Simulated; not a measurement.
**EuCr2As2: Hubbard U from linear response**

Wanted: U for Cr and Eu in EuCr2As2 without fitting to experiment.

Calculated with an electronic-structure code; functionals named at each step; plane waves, U on orthogonalised atomic orbitals unless named otherwise, collinear spin, no spin–orbit coupling.

In doubt: warnings of the run leave room for a lower electronic state (steps 2, 3), so energies may not be the lowest and differences between runs may mislead.

## 1. Starting point

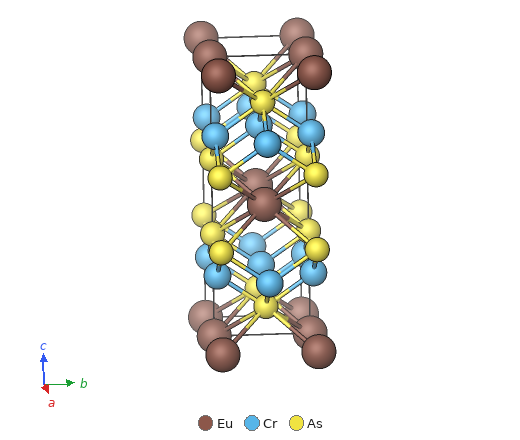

The cell as given, slightly off an axis (europium brown, chromium blue, arsenic yellow). 2×1×1 cells are drawn. This picture shows the conventional cell, with its axes. Some periodic images of atoms are drawn too.

The cell comes from a database of computed structures, and need not be the one that the compound takes in experiment.

## 2. The reference order

The response depends on the magnetic state, so a state is chosen first, with a typed U.

One start converged, under PBE with U = 6.12 eV on Eu f, ortho-atomic projectors.

input.yaml

```yaml
crystal:
  lattice:
    - [-2.016698, 2.016698, 5.958226]
    - [2.016698, -2.016698, 5.958226]
    - [2.016698, 2.016698, -5.958226]
  atoms:
    - { symbol: Eu, position: [0.0, 0.0, 0.0], spin: 7.0 }
    - { symbol: Cr, position: [0.75, 0.25, 0.5], spin: 2.5 }
    - { symbol: Cr, position: [0.25, 0.75, 0.5], spin: 2.5 }
    - { symbol: As, position: [0.634235, 0.634235, 0.0] }
    - { symbol: As, position: [0.365765, 0.365765, 0.0] }
magnetization:
  spin_polarized: true
kpoints:
  mp_grid: { grid: [10, 10, 10] }
hamiltonian:
  xc: pbe
  hubbard:
    sites: [{ species: Eu, l: f, u_eff: 6.12 }]
    projectors: ortho-atomic
scf:
  occupations: { method: fermi_dirac, width: 0.1 }
output:
  eigenvalues: true
```

Command:

```
$ dft run input.yaml --threads 4 --pin off --max-ram 8192MiB --backend cpu --events-out ev --progress --plain --runs-dir out
```

Numbers of over 12 decimals in the logs are rounded to 6 here.

Log:

```text
basis.fft_grid_basis auto: the FFT boxes are laid along the combinations [[1, 0, 1], [0, 1, 1], [0, 0, 1]] of the cell's own vectors, 4.033, 4.033 and 6.606 Å long. The dense box has 27×27×45 points. Along the cell's own vectors, as sized, it would have 45×45×45, 2.78 times as many. Of the 16 symmetry operations that the crystal satisfies within crystal.symmetry.tolerance (time reversal apart; of a slab, those that k [...]
Engine: dft, aarch64-unknown-linux-gnu
Pseudopotentials: kind: paw
Pseudopotential: Eu, paw, valence charge 17, recommended cutoff 420 eV (normal), Eu.paw
Pseudopotential: Cr, paw, valence charge 14, recommended cutoff 420 eV (normal), Cr.paw
Pseudopotential: As, paw, valence charge 15, recommended cutoff 420 eV (normal), As.paw
Functional definition: PBE
  parameter kappa = 0.804
  parameter beta = 0.066725
  exchange = pbe_x(kappa = kappa, mu = beta*pi^2/3)
  correlation = pbe_c(beta = beta)
Crystal: 5 atoms, lattice volume = 96.930 Å³
Basis set: ecut = 420 eV, 1887 PW (Γ), FFT grids on a1+a3, a2+a3, a3
Bands: 53, of which v1, the nominal top of the filled ones, is band 38 counted from 1 (37 counted from 0)
Symmetry: 16 space group operations
Space group: I4/mmm (ITA 139), of the structure as read, at distance tolerance 4.6e-5 Å
Magnetic group: BNS 139.531 (UNI 1191), of the structure as read, at distance tolerance 4.6e-5 Å
k-points: 102 of 1000
Non-local potential: Eu, projectors of the file, l = 0: 3, l = 1: 2, l = 2: 2, l = 3: 3
Non-local potential: Cr, projectors of the file, l = 0: 3, l = 1: 2, l = 2: 3, l = 3: 1
[...]
Magnetization: 2.8220 μB (38.9110 up, 36.0890 down)
Absolute magnetization: 11.8390 μB (∫|ρ↑−ρ↓|, with the PAW one-centre terms)
Spin contamination: 4.3453 ħ² per cell (⟨S²⟩ above its minimum at these occupations)
Per-site moments (μB) at R_I (Å): [(6.956348, 1.348874), (-1.982204, 1.007895), (-1.982204, 1.007895), (0.045278, 1.007895), (0.045278, 1.007895)]
Free energy (F): -25236.299161 eV
Harris-Foulkes:  -25236.299161 eV  (|F-HF|=4.66e-9)
Internal energy: -25236.165646 eV  (E = F + TS)
E sigma→0 (E₀):  -25236.232403 eV
Entropy (-TS):   -0.133515 eV (-26.703 meV/atom)
Fermi energy:    13.431931 eV
--- Per-component energies (eV) ---
  E_band       = -792.994128
  E_kinetic    = 1245.986148
  E_local      = -8409.617713  (includes V_loc(G=0)·N_el)
  E_nonlocal   = -696.138394
  E_hartree    = 4028.041557
  E_xc         = -614.822965
  E_vxc        = -717.628295  (∫ρ·V_xc dr)
  E_hubbard    = 0.197899  (on-site DFT+U / exact-exchange correction)
  E_vhub       = -20.885835  (the Hubbard potential's part of the band-sum identity)
  E_paw        = -12458.166195  (= ΣΔE_a)
  E_vpaw       = -250.802826  (= ΣTr[D̂ρ^β])
  E_aug_tail   = 0.000762  (compensation charges beyond the density's cutoff)
  E_ewald      = -8331.646746
  E_smearing   = -0.133515  (= −TS)
  E_closure    = 0.000000  (closes the sum)
  Σ components = -25236.299161   (vs F -25236.299161, Δ=0.00e0)
--- Band table (eV; the first three rows and the last of 204) ---
  k-point 0 ↑: bands = [... 34 lower, 11.4020, 11.6082, 11.6082, 12.3088, 13.5851, 13.7876, 14.4421, 14.9873, ... 11 higher]
  k-point 1 ↑: bands = [... 34 lower, 11.5032, 11.5504, 11.5652, 12.4219, 13.7851, 13.9297, 14.4191, 14.6687, ... 11 higher]
  k-point 2 ↑: bands = [... 34 lower, 11.4039, 11.4603, 11.9224, 12.6014, 13.9323, 14.0884, 14.2454, 14.2489, ... 11 higher]
  k-point 101 ↓: bands = [... 34 lower, 13.5630, 13.5630, 13.6960, 14.6608, 15.1772, 15.9667, 15.9667, 16.6819, ... 11 higher]
Occupation matrices written to <dir>
[key lines of the parts left out:]
SCF converged after 28 iterations (11 of them in the search for the orbital order of the open f shells)
```

It took 55 s on 4 threads of Arm Neoverse V2, shared host; peak memory 1.4 GiB.

Spin moment in the sphere by atom:

```tsv
atom	spin moment in the sphere (μB)
Eu1	6.96
Cr2	-1.98
Cr3	-1.98
As4	0.05
As5	0.05
```

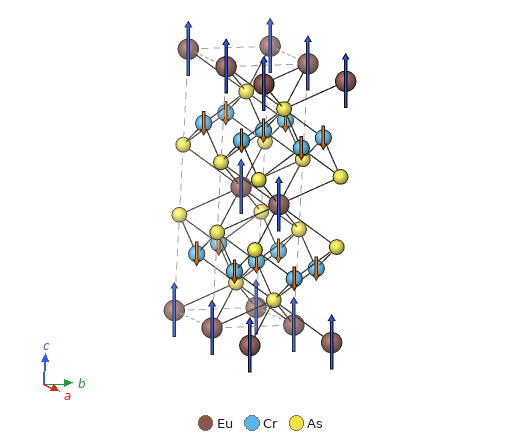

Spin moment in the sphere as arrows, the longest 6.96 μB. Up and down stand for the sign. Arrows give size and sign along the axis of quantisation, drawn up and down the page. Each arrow also spans its atom, so small moments look longer than they are. The two directions have two colours. 2×1×1 conventional cells are drawn. Some periodic images of atoms are drawn too.

## 3. PBE

A run without U, to see what the plain functional makes of this start.

input.yaml

```yaml
crystal:
  lattice:
    - [-2.016698, 2.016698, 5.958226]
    - [2.016698, -2.016698, 5.958226]
    - [2.016698, 2.016698, -5.958226]
  atoms:
    - { symbol: Eu, position: [0.0, 0.0, 0.0], spin: 7.7 }
    - { symbol: Cr, position: [0.75, 0.25, 0.5], spin: -2.2 }
    - { symbol: Cr, position: [0.25, 0.75, 0.5], spin: -2.2 }
    - { symbol: As, position: [0.634235, 0.634235, 0.0] }
    - { symbol: As, position: [0.365765, 0.365765, 0.0] }
magnetization:
  spin_polarized: true
kpoints:
  mp_grid: { grid: [11, 11, 11] }
hamiltonian:
  xc: pbe
scf:
  occupations: { method: fermi_dirac, width: 0.1 }
output:
  eigenvalues: true
```

Log:

```text
Warning: where an SCF of this run starts from atoms to list the orders of its open shells, Eu (site 0, from 0) starts with 6.32 μB on its 4f shell and 0.68 μB on its 5d shell, in the place of the 7.70 μB that the deck gives it: its open shells can hold no more by Hund's first rule. To start from spheres of the given moment, type scf.initial_density.shell_occupations: []
[...]
Crystal: 5 atoms, lattice volume = 96.930 Å³
Basis set: ecut = 420 eV, 1887 PW (Γ), FFT grids on a1+a3, a2+a3, a3
Bands: 53, of which v1, the nominal top of the filled ones, is band 38 counted from 1 (37 counted from 0)
Symmetry: 16 space group operations
[...]
k-points: 126 of 1331
[...]
Starting moments: Σ|m| = 12.1 μB on 3 of 5 sites
[...]
SCF iter   1: F=—  HF=-25239.047985 eV  |F-HF|=—  |Δ(HF+E_count)|=         —  Δρ=9.19e-2 (↑3.79e-2 ↓9.19e-2)  dr2=1.33e1  dr2_m=1.50e0  M=4.543 μB ∫|m|=9.347 μB  β_m=0.30  ethr=3.10e-3  ⟨swp⟩=6.1  Hψ=46447  notcnv=0  defer=34
[...]
SCF iter  16: F=-25236.709447 eV  HF=-25236.709447 eV  |F-HF|=7.20e-8  |Δ(HF+E_count)|=   5.77e-9  Δρ=6.77e-6 (↑6.77e-6 ↓1.57e-6)  dr2=6.37e-8  dr2_m=9.99e-9  M=2.804 μB ∫|m|=11.551 μB  ethr=3.48e-11  ⟨swp⟩=8.8  Hψ=48915  notcnv=0
SCF 1 converged in 16 iterations: F = -25236.709447 eV  dr2 = 6.37e-8
[...]
SCF converged after 16 iterations
Magnetization: 2.8042 μB (38.9021 up, 36.0979 down)
Absolute magnetization: 11.5517 μB (∫|ρ↑−ρ↓|, with the PAW one-centre terms)
[...]
Per-site moments (μB) at R_I (Å): [(6.782862, 1.348874), (-1.927900, 1.007895), (-1.927900, 1.007895), (0.039659, 1.007895), (0.039659, 1.007895)]
Free energy (F): -25236.709447 eV
[...]
Internal energy: -25236.526564 eV  (E = F + TS)
E sigma→0 (E₀):  -25236.618006 eV
Entropy (-TS):   -0.182883 eV (-36.577 meV/atom)
Fermi energy:    13.495523 eV
[...]
--- Band table (eV; the first three rows and the last of 252) ---
  k-point 0 ↑: bands = [... 34 lower, 13.0036, 13.0220, 13.1111, 13.1111, 13.3672, 13.7670, 14.5037, 14.9840, ... 11 higher]
  k-point 1 ↑: bands = [... 34 lower, 13.0041, 13.0376, 13.0549, 13.0884, 13.5883, 13.9160, 14.4699, 14.7190, ... 11 higher]
  k-point 2 ↑: bands = [... 34 lower, 13.0037, 13.0184, 13.0636, 13.0857, 14.0430, 14.0456, 14.2035, 14.3443, ... 11 higher]
  k-point 125 ↓: bands = [... 34 lower, 13.5744, 13.6847, 13.7440, 14.7506, 15.1985, 15.7081, 15.9851, 16.8782, ... 11 higher]
```

Wall time 29 s (4 threads); peak memory 1.1 GiB.

Numbers from this step:

```
magnetization  : 2.804 μB
final state    : ferrimagnetic
largest moment : 6.783 μB
```

## 4. PBE, one cell

The cheapest recipe shifts the site in the one cell.

Changes to input.yaml since step 3:

```diff
@@ -14,5 +14,10 @@
 kpoints:
-  mp_grid: { grid: [11, 11, 11] }
+  mp_grid: { grid: [10, 10, 10] }
 hamiltonian:
   xc: pbe
+  hubbard:
+    sites:
+      - { species: Cr, l: d, u_eff: linear-response }
+      - { species: Eu, l: f, u_eff: linear-response }
+    projectors: ortho-atomic
 scf:
```

Log:

```text
[...]
davidson cushion auto → off  (block headroom 13 ≥ Hubbard manifold empty extent 9; pin scf.eigensolver.cushion to override)
LR-U cycle 1: input U_eff = [0.000, 0.000, 0.000] eV
Crystal: 5 atoms, lattice volume = 96.930 Å³
Basis set: ecut = 420 eV, 1887 PW (Γ), FFT grids on a1+a3, a2+a3, a3
Bands: 53, of which v1, the nominal top of the filled ones, is band 38 counted from 1 (37 counted from 0)
Symmetry: 16 space group operations
[...]
k-points: 102 of 1000
[...]
Starting moments: Σ|m| = 12.1 μB on 3 of 5 sites
[...]
SCF iter   8: F=—  HF=-25236.074031 eV  |F-HF|=—  |Δ(HF+E_count)|=    2.41e0  Δρ=5.16e-2 (↑5.16e-2 ↓1.15e-2)  dr2=4.11e0  dr2_m=4.43e-1  M=3.709 μB ∫|m|=11.111 μB  β_m=0.30  ethr=3.67e-3  ⟨swp⟩=2.5  Hψ=22030  notcnv=0
[...]
spin-set hold released at iteration 8 (site moments contracting): the magnetisation degrees of freedom join the quasi-Newton model from the next iteration; the mixer history was flushed
SCF iter   9: F=—  HF=-25236.093572 eV  |F-HF|=—  |Δ(HF+E_count)|=   1.95e-2  Δρ=1.43e-2 (↑1.43e-2 ↓1.40e-2)  dr2=4.67e-1  dr2_m=7.35e-2  M=3.297 μB ∫|m|=11.186 μB  β_m=0.39  ethr=3.67e-3  ⟨swp⟩=3.8  Hψ=25432  notcnv=0
[...]
SCF iter  28: F=-25236.709623 eV  HF=-25236.709623 eV  |F-HF|=3.64e-12  |Δ(HF+E_count)|=  1.82e-11  Δρ=4.71e-8 (↑2.87e-8 ↓4.71e-8)  dr2=4.09e-12  dr2_m=5.54e-13  M=2.803 μB ∫|m|=11.552 μB  ethr=1.19e-12 (applied; sched 1.00e-12)  ⟨swp⟩=2.0  Hψ=18777  notcnv=0
SCF 1 converged in 28 iterations: F = -25236.709623 eV  dr2 = 4.09e-12
[...]
SCF 2 converged in 14 iterations: F = -25236.624917 eV  dr2 = 2.61e-12
Symmetry: 8 space group operations
k-points: 102 of 1000 (time reversal used)
[...]
SCF 3 converged in 18 iterations: F = -25236.644087 eV  dr2 = 8.06e-12
[...]
LR-U cycle 1: largest |computed − input| of the U and V asked for = 6.6801 eV
LR-U result after 1 cycle(s), on one cell, whose images are shifted too, at d_alpha = 0.0125 eV:
  orbit [0]: n₀ = 6.7772, χ₀ = -0.8509 eV⁻¹, χ = -0.1263 eV⁻¹, U = 6.680 eV (written back: yes)
  orbit [1, 2]: n₀ = 5.2442, χ₀ = -1.2492 eV⁻¹, χ = -0.2159 eV⁻¹, U = 3.810 eV (written back: yes)
Signs of the perturbation — each orbit's converged response is one sign's alone; on orbit [0], the minus sign is not solved: the plus sign's trace and free energy read its response alike; on orbit [1, 2], the minus sign is not solved: the plus sign's trace and free energy read its response alike
[...]
SCF 4 converged in 19 iterations: F = -25231.503424 eV  dr2 = 1.30e-8
SCF converged after 19 iterations
an eigenvalue changed by more than its tolerance at an iteration that met the thresholds in force, so the SCF went on 2 times, its first undamped step at iteration 17: the last check found none over its tolerance
Magnetization: -0.9394 μB (37.0303 up, 37.9697 down)
Absolute magnetization: 15.8488 μB (∫|ρ↑−ρ↓|, with the PAW one-centre terms)
[...]
Per-site moments (μB) at R_I (Å): [(6.894561, 1.348874), (-3.550968, 1.007895), (-3.550968, 1.007895), (0.173146, 1.007895), (0.173146, 1.007895)]
Free energy (F): -25231.503424 eV
[...]
Internal energy: -25231.435247 eV  (E = F + TS)
E sigma→0 (E₀):  -25231.469335 eV
Entropy (-TS):   -0.068177 eV (-13.635 meV/atom)
Fermi energy:    13.672050 eV
[...]
--- Band table (eV; the first three rows and the last of 204) ---
  k-point 0 ↑: bands = [... 34 lower, 11.7537, 11.9429, 11.9429, 13.9277, 15.0759, 15.3447, 16.5069, 16.6834, ... 11 higher]
  k-point 1 ↑: bands = [... 34 lower, 11.6427, 11.7596, 11.9911, 14.3378, 15.3133, 15.7325, 16.6652, 16.7095, ... 11 higher]
  k-point 2 ↑: bands = [... 34 lower, 11.4269, 11.5022, 12.5385, 15.1627, 15.2465, 15.8464, 15.9799, 16.5656, ... 11 higher]
  k-point 101 ↓: bands = [... 34 lower, 12.4305, 12.4305, 12.5609, 13.1628, 14.9452, 15.6178, 15.6178, 16.4486, ... 11 higher]
Occupation matrices written to <dir>
```

The job ended after 2.9 min (4 threads; peak memory 1.6 GiB).

Site by site:

```tsv
site	electrons	χ₀ (1/eV)	χ (1/eV)	U (eV)
Eu1	6.777	-0.8509	-0.1263	6.68
Cr2 and 1 alike	5.244	-1.249	-0.2159	3.81
```

For Eu1 the on-site elements alone give 1/χ₀ − 1/χ = 6.74 eV, the inverses of the full matrices 6.32 eV, and the program reports 6.68 eV, after an interpolation towards a dense mesh that it makes on unshifted meshes and on single cells of several shells. The state, moments and gap printed next belong to the closing SCF at this U.

Read from the output:

* magnetization: -0.939 μB
* final state: ferrimagnetic
* largest moment: 6.895 μB

U on Cr is 3.81 eV. All images of the site are shifted together here, so the value is not converged.

## 5. PBE, q-mesh 2×2×2

A mesh of wavevectors stands for a supercell in which the shifted site is farther from its images.

Changes to input.yaml since step 4:

```diff
@@ -22,2 +22,3 @@
     projectors: ortho-atomic
+    lr: { qmesh: [2, 2, 2] }
 scf:
```

Log:

```text
[...]
LR-U cycle 1: input U_eff = [0.000, 0.000, 0.000] eV
Crystal: 5 atoms, lattice volume = 96.930 Å³
Basis set: ecut = 420 eV, 1887 PW (Γ), FFT grids on a1+a3, a2+a3, a3
Bands: 53, of which v1, the nominal top of the filled ones, is band 38 counted from 1 (37 counted from 0)
Symmetry: 16 space group operations
[...]
k-points: 102 of 1000
[...]
Starting moments: Σ|m| = 12.1 μB on 3 of 5 sites
[...]
SCF iter  28: F=-25236.709623 eV  HF=-25236.709623 eV  |F-HF|=3.64e-12  |Δ(HF+E_count)|=  1.82e-11  Δρ=4.71e-8 (↑2.87e-8 ↓4.71e-8)  dr2=4.09e-12  dr2_m=5.54e-13  M=2.803 μB ∫|m|=11.552 μB  ethr=1.19e-12 (applied; sched 1.00e-12)  ⟨swp⟩=2.0  Hψ=18777  notcnv=0
SCF 1 converged in 28 iterations: F = -25236.709623 eV  dr2 = 4.09e-12
[...]
LR-U reference ψ shed before the perturbed-orbit SCFs — 0.31 GiB of wavefunction and exchange-operator storage released
NSCF: frozen V_eff on 102 k-points
[...]
DFPT response loops at q = (0, -0.5, 0) (fractional): preconditioner auto → Kerker (q_TF=auto, 2.614 Å⁻¹) (partly filled bands, converged f_vac=0.000); β = 1.00, the filter's whole step (`scf.mixing.beta` (0.30) is not read by the response loops under this deck's `scf.mixing.preconditioner`; to damp them name `kerker` or `kerker_dos`, under which they read `scf.mixing.beta`, and type it under 1.00, their step now; both keys bind the ground state too); Broyden in place of MSR1
[...]
LR-U cycle 1: largest |computed − input| of the U and V asked for = 7.1738 eV
LR-U result after 1 cycle(s), on the 2×2×2 q mesh at shift [0, 0, 0]:
[...]
q = [0.0000, 0.0000, 0.0000], weight 0.1250: sites [0, 1] shifted on 102 pairs of k-points with 53 bands, 19 passes, the loops' stops and last bands leave some 1.4e-4 eV⁻¹ in χ
[...]
SCF 2 converged in 19 iterations: F = -25231.391958 eV  dr2 = 2.27e-8
SCF converged after 19 iterations
[...]
Magnetization: -0.9512 μB (37.0244 up, 37.9756 down)
Absolute magnetization: 15.8929 μB (∫|ρ↑−ρ↓|, with the PAW one-centre terms)
[...]
Per-site moments (μB) at R_I (Å): [(6.898385, 1.348874), (-3.562339, 1.007895), (-3.562339, 1.007895), (0.177191, 1.007895), (0.177191, 1.007895)]
Free energy (F): -25231.391958 eV
[...]
Internal energy: -25231.325513 eV  (E = F + TS)
E sigma→0 (E₀):  -25231.358735 eV
Entropy (-TS):   -0.066445 eV (-13.289 meV/atom)
Fermi energy:    13.660202 eV
[...]
--- Band table (eV; the first three rows and the last of 204) ---
  k-point 0 ↑: bands = [... 34 lower, 11.7603, 11.8744, 11.8744, 13.9308, 15.0913, 15.4174, 16.5451, 16.7330, ... 11 higher]
  k-point 1 ↑: bands = [... 34 lower, 11.5064, 11.6731, 12.0019, 14.3450, 15.3670, 15.7749, 16.7159, 16.7580, ... 11 higher]
  k-point 2 ↑: bands = [... 34 lower, 11.2941, 11.3639, 12.5428, 15.2061, 15.2628, 15.8900, 16.0249, 16.6192, ... 11 higher]
  k-point 101 ↓: bands = [... 34 lower, 12.4089, 12.4089, 12.5073, 13.1531, 14.9432, 15.6101, 15.6101, 16.4453, ... 11 higher]
Occupation matrices written to <dir>
```

It took 16 min on 4 threads; peak memory 4.7 GiB.

Site by site:

```tsv
site	electrons	χ₀ (1/eV)	χ (1/eV)	U (eV)
Eu1	6.777	-0.9784	-0.1218	7.17
Cr2 and 1 alike	5.244	-1.706	-0.2225	3.94
```

For Eu1 the on-site elements alone give 1/χ₀ − 1/χ = 7.19 eV, the inverses of the full matrices 7.13 eV, and the program reports 7.17 eV, after an interpolation towards a dense mesh that it makes on unshifted meshes and on single cells of several shells. The state, moments and gap printed next belong to the closing SCF at this U.

Numbers from this step:

```
magnetization  : -0.951 μB
final state    : ferrimagnetic
largest moment : 6.898 μB
```

U on Cr is 3.94 eV here against 3.81 eV (+3 %) in the run that differs in the way the response is sampled alone (PBE, one cell), at 5.5 times its CPU time.

## 6. PBE, shifted q-mesh 2×2×2

A mesh of wavevectors stands for a supercell in which the shifted site is farther from its images; shifted off q = 0, it leaves out the wavevector at which all images move together.

Changes to input.yaml since step 5:

```diff
@@ -14,3 +14,3 @@
 kpoints:
-  mp_grid: { grid: [10, 10, 10] }
+  mp_grid: { grid: [12, 12, 12] }
 hamiltonian:
@@ -22,3 +22,3 @@
     projectors: ortho-atomic
-    lr: { qmesh: [2, 2, 2] }
+    lr: { qmesh: [2, 2, 2], qmesh_shift: [0.5, 0.5, 0.5] }
 scf:
```

Log:

```text
basis.fft_grid_basis auto: the FFT boxes are laid along the combinations [[1, 0, 1], [0, 1, 1], [0, 0, 1]] of the cell's own vectors, 4.033, 4.033 and 6.606 Å long. The dense box has 27×27×45 points. Along the cell's own vectors, as sized, it would have 45×45×45, 2.78 times as many. Of the 16 symmetry operations that the crystal satisfies within crystal.symmetry.tolerance (time reversal apart; of a slab, those that k [...]
Engine: dft, aarch64-unknown-linux-gnu
Pseudopotentials: kind: paw
[...]
LR-U reference ψ shed before the perturbed-orbit SCFs — 0.49 GiB of wavefunction and exchange-operator storage released
NSCF: frozen V_eff on 163 k-points
NSCF: frozen V_eff on 1020 k-points
DFPT response loops at q = (0.25, -0.25, 0.25) (fractional): preconditioner auto → Kerker (q_TF=auto, 2.614 Å⁻¹) (partly filled bands, converged f_vac=0.000); β = 1.00, the filter's whole step (`scf.mixing.beta` (0.30) is not read by the response loops under this deck's `scf.mixing.preconditioner`; to damp them name `kerker` or `kerker_dos`, under which they read `scf.mixing.beta`, and type it under 1.00, their step now; both keys bind the ground state too); Broyden in place of MSR1
```

Run time: 14 min. Hardware: 4 threads; peak memory 6.4 GiB.

The run was stopped unfinished when the time set aside for it ran out, so what it printed is not taken as a result.

## 7. Side by side

```tsv
run	k-mesh	state of the response	U(Cr) (eV)	U(Eu) (eV)	largest moment at that U (μB)	CPU time
PBE	11×11×11	-	0	0	6.78	1.8 min
PBE, one cell	10×10×10	chosen order	3.81	6.68	6.89	11 min
PBE, q-mesh 2×2×2	10×10×10	chosen order	3.94	7.17	6.90	61 min
```

## 8. Summary of results

| Quantity | Value |
| --- | --- |
| U(Cr), one-shot value on the finest mesh | 3.94 eV |
| range of U(Cr) over these recipes | 3.81 to 3.94 eV |

In words: Linear response puts U for Cr in EuCr2As2 at 3.9 eV (PBE, q-mesh 2×2×2), and the recipes tried spread from 3.8 to 3.9 eV. The cheapest one-shot value (PBE, one cell) is 3.81 eV and that on the finest mesh (PBE, q-mesh 2×2×2) 3.94 eV, -3 % apart, at 5.5 times the CPU time. The magnetic states on which the responses were measured: chosen order; 1 start finished among the 2 run to choose the order.

[Logs and program files are shortened in this print: banners, set-up blocks, solver, clock and traceback lines can be left out without a mark of their own.]

[Logs are printed without paths, hosts, clocks, repeated set-up lines and the standing remarks that a program may print on its own settings, such as how far it seeks lower states.]

[Hosts, paths, dates, database ids (printed as entryN), source tags and the programs' standing remarks are cut or masked in the printed files.]

[Where a cell is said to come from a database of computed structures, the database is the Materials Project.]
